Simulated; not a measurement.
# The crystal structure of SrCu₂O₃

SrCu₂O₃, orthorhombic, space group Cmmm (No. 65); a = 3.917 Å, b = 11.415 Å and c = 3.492 Å. Cell and atoms were relaxed with PBEsol.

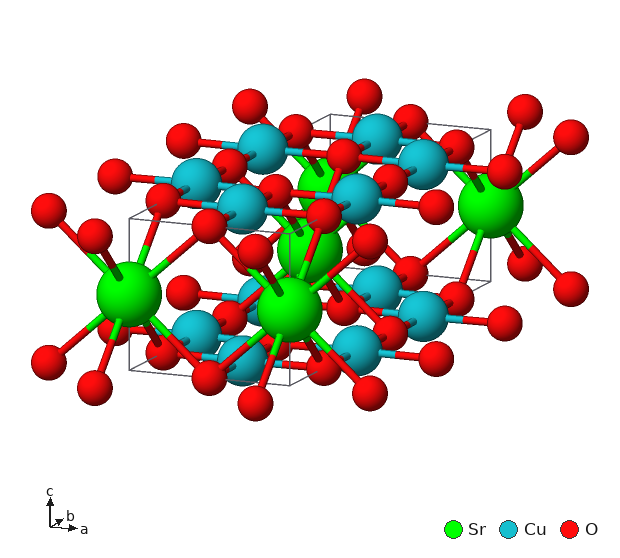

Atoms beyond the cell are drawn where they complete the neighbours of those inside.

## Exercises

1. How many O atoms surround each Sr, and how far away?
2. How many O atoms surround each Cu, and how are they arranged?

## Answers

1. Eight O, 2.61–2.62 Å away.
2. Four O, in a flat square, 1.88–1.96 Å away.

Run time: 6.7 min on 4 threads of Arm Neoverse V1, shared host (cell relaxation, PBEsol, SrCu2O3, 12 atoms, k-mesh 12×4×12, cutoff 420 eV).
